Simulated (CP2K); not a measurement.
# GFN1-xTB run of CH4S (methanethiol)

What is the vertical ionisation energy of CH4S (methanethiol) at GFN1-xTB? 

The calculation is run with CP2K 2026.2.

4 further runs of the same task are left out: 1 that didn't finish, 3 set aside as unsound or not needed.

**Measured values to compare with.**

From NIST CCCBDB, for the gas: vertical ionisation energy 9.44 eV.

How close the calculation comes is told below.

## (1) The structure to begin with

CH4S has 6 atoms, charge 0, and is taken as a singlet. As SMILES, `CS`. The coordinates come from a PBE0-D4/def2-TZVP relaxation.

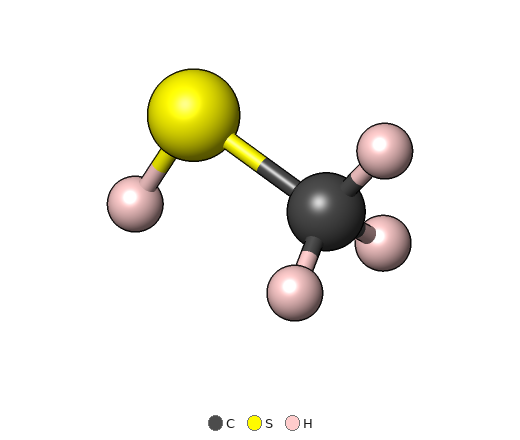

Viewed from a chosen angle; carbon dark grey, sulfur yellow, hydrogen pink.

## (2) The energy at GFN1-xTB

gas.inp reads:

```
&GLOBAL
   PROJECT gas
   RUN_TYPE ENERGY
   PRINT_LEVEL MEDIUM
&END GLOBAL
&FORCE_EVAL
   METHOD QUICKSTEP
   &DFT
      &QS
         METHOD XTB
         EPS_DEFAULT 1.0E-10
         &XTB
            GFN_TYPE 1
            CHECK_ATOMIC_CHARGES F
         &END XTB
      &END QS
      &POISSON
         PERIODIC NONE
         POISSON_SOLVER ANALYTIC
      &END POISSON
      &SCF
         SCF_GUESS ATOMIC
         EPS_SCF 1.0E-06
         MAX_SCF 100
         ADDED_MOS 2
         &DIAGONALIZATION
            ALGORITHM STANDARD
         &END DIAGONALIZATION
         &MIXING
            METHOD BROYDEN_MIXING
            ALPHA 0.3
            NBUFFER 8
         &END MIXING
         &SMEAR ON
            METHOD FERMI_DIRAC
            ELECTRONIC_TEMPERATURE [K] 300
         &END SMEAR
      &END SCF
      &PRINT
         &MOMENTS
            PERIODIC F
            REFERENCE COM
            MAX_MOMENT 1
         &END MOMENTS
         &MO ON
            ENERGIES T
            OCCUPATION_NUMBERS T
            NDIGITS 6
            &EACH
               QS_SCF 0
            &END EACH
            ADD_LAST NUMERIC
         &END MO
         &HIRSHFELD OFF
         &END HIRSHFELD
      &END PRINT
   &END DFT
   &SUBSYS
      &CELL
         ABC 13.7 14.7 14.4
         PERIODIC NONE
      &END CELL
      &COORD
         C     -0.144730    -0.282510    -0.375110
         S      0.565000     0.041950     1.253720
         H     -1.183620     0.040360    -0.430010
         H     -0.109440    -1.363350    -0.511920
         H      0.439040     0.186520    -1.166170
         H      0.433740     1.377050     1.229490
      &END COORD
      &TOPOLOGY
         &CENTER_COORDINATES
         &END CENTER_COORDINATES
      &END TOPOLOGY
   &END SUBSYS
&END FORCE_EVAL
```

Started as:

```sh
$ OMP_NUM_THREADS=1 cp2k.psmp gas.inp > gas.out
```

The program printed:

```text
CP2K| version string:                                       CP2K version 2026.2
[...]
 GLOBAL| Method name                                                        CP2K
[...]
 GLOBAL| Run type                                                         ENERGY
[...]
                             - Atoms:                                          6
[...]
                             - Spherical basis functions:                     21
[...]
 Number of electrons:                                                         14
[...]
     1 NoMix/Diag. 0.30E+00    0.0     0.26166644        -7.9442899140 -7.94E+00
[...]
    16 Broy./Diag. 0.30E+00    0.0     0.00000014        -7.9584547610  1.56E-07
  *** SCF run converged in    16 steps ***
[...]
  Fermi energy:                                                -0.21313537002546
[...]
 TB_DIPOLE| Moment [Debye]         -0.34813781       0.56770574      -0.65464928
 TB_DIPOLE| Derivative [a.u.]       0.00000000       0.00000000       0.00000000
[...]
 ENERGY| Total FORCE_EVAL ( QS ) energy [hartree]             -7.958454761009659
[...]
```

Run time: 0.28 s. Hardware: 1 thread of Arm Neoverse V2, shared host.

## (3) The doublet cation at the same level

gas.inp reads:

```
&FORCE_EVAL
  METHOD QS
  &DFT
    CHARGE 1
    MULTIPLICITY 2
    UNRESTRICTED_KOHN_SHAM T
    # Quickstep
    &QS
      METHOD XTB
      EPS_DEFAULT 1.0E-10
      &XTB
        GFN_TYPE 1
        CHECK_ATOMIC_CHARGES F
      &END
    &END
    &POISSON
      PERIODIC NONE
      POISSON_SOLVER ANALYTIC
    &END
    # self-consistent field
    &SCF
      SCF_GUESS ATOMIC
      EPS_SCF 1.0E-06
      MAX_SCF 100
      ADDED_MOS 2
      &DIAGONALIZATION
        ALGORITHM STANDARD
      &END
      &MIXING
        METHOD BROYDEN_MIXING
        ALPHA 0.3
        NBUFFER 8
      &END
      &SMEAR ON
        METHOD FERMI_DIRAC
        ELECTRONIC_TEMPERATURE [K] 300
        FIXED_MAGNETIC_MOMENT 1.0
      &END
    &END
    &PRINT
      &MOMENTS
        PERIODIC F
        REFERENCE COM
        MAX_MOMENT 1
      &END
      &MO ON
        ENERGIES T
        OCCUPATION_NUMBERS T
        NDIGITS 6
        &EACH
          QS_SCF 0
        &END
        ADD_LAST NUMERIC
      &END
      &HIRSHFELD OFF
      &END
    &END
  &END
  # atoms, cell and kinds
  &SUBSYS
    &CELL
      ABC 13.7 14.7 14.4
      PERIODIC NONE
    &END
    &COORD
      C     -0.144730    -0.282510    -0.375110
      S      0.565000     0.041950     1.253720
      H     -1.183620     0.040360    -0.430010
      H     -0.109440    -1.363350    -0.511920
      H      0.439040     0.186520    -1.166170
      H      0.433740     1.377050     1.229490
    &END
    &TOPOLOGY
      &CENTER_COORDINATES
      &END
    &END
  &END
&END

&GLOBAL
  PROJECT_NAME gas
  RUN_TYPE ENERGY
  PRINT_LEVEL MEDIUM
&END
```

Started as:

```sh
$ OMP_NUM_THREADS=1 cp2k.psmp -i gas.inp -o gas.out
```

The program printed:

```text
CP2K| version string:                                       CP2K version 2026.2
[...]
 GLOBAL| Method name                                                        CP2K
[...]
 GLOBAL| Run type                                                         ENERGY
[...]
                             - Atoms:                                          6
[...]
                             - Spherical basis functions:                     21
[...]
 Number of electrons:                                                          7
[...]
     1 NoMix/Diag. 0.30E+00    0.0     0.55412450        -7.3743877815 -7.37E+00
[...]
    18 Broy./Diag. 0.30E+00    0.0     0.00000016        -7.3933016797 -5.80E-07
  *** SCF run converged in    18 steps ***
[...]
  Fermi energy:                                                -0.64844160388314
[...]
 TB_DIPOLE| Moment [Debye]         -1.14936793       1.35885474      -2.26366161
 TB_DIPOLE| Derivative [a.u.]       0.00000000       0.00000000       0.00000000
[...]
 ENERGY| Total FORCE_EVAL ( QS ) energy [hartree]             -7.393301679740532
[...]
```

Wall time 0.28 s (1 thread of Arm Neoverse V2, shared host).

## (4) Outcome

At GFN1-xTB:

```
                                               quantity         value
                             singlet CH4S: total energy   -7.95845 Eh
singlet CH4S: dipole moment (from atomic charges alone)        0.93 D
                              singlet CH4S: HOMO energy     -10.70 eV
                              singlet CH4S: LUMO energy      -4.89 eV
                            singlet CH4S: HOMO–LUMO gap       5.81 eV
                        singlet CH4S: dispersion energy  -3.05 kJ/mol
                           doublet cation: total energy   -7.39330 Eh
     doublet cation: HOMO energy (highest over α and β)     -19.91 eV
      doublet cation: LUMO energy (lowest over α and β)     -19.91 eV
                      doublet cation: dispersion energy  -3.05 kJ/mol
     vertical ionisation energy (to the doublet cation)     15.379 eV
```

In words: Removing an electron at fixed nuclei costs 15.38 eV (1484 kJ/mol). The measured vertical value is 9.44 eV (NIST CCCBDB): this level is 5.94 eV (63 %) too high. No empirical shift is applied, and without it xTB methods put this difference several eV too high. The dipole (singlet CH4S) comes from point charges on the atoms alone, without atomic dipoles, so it is partial.
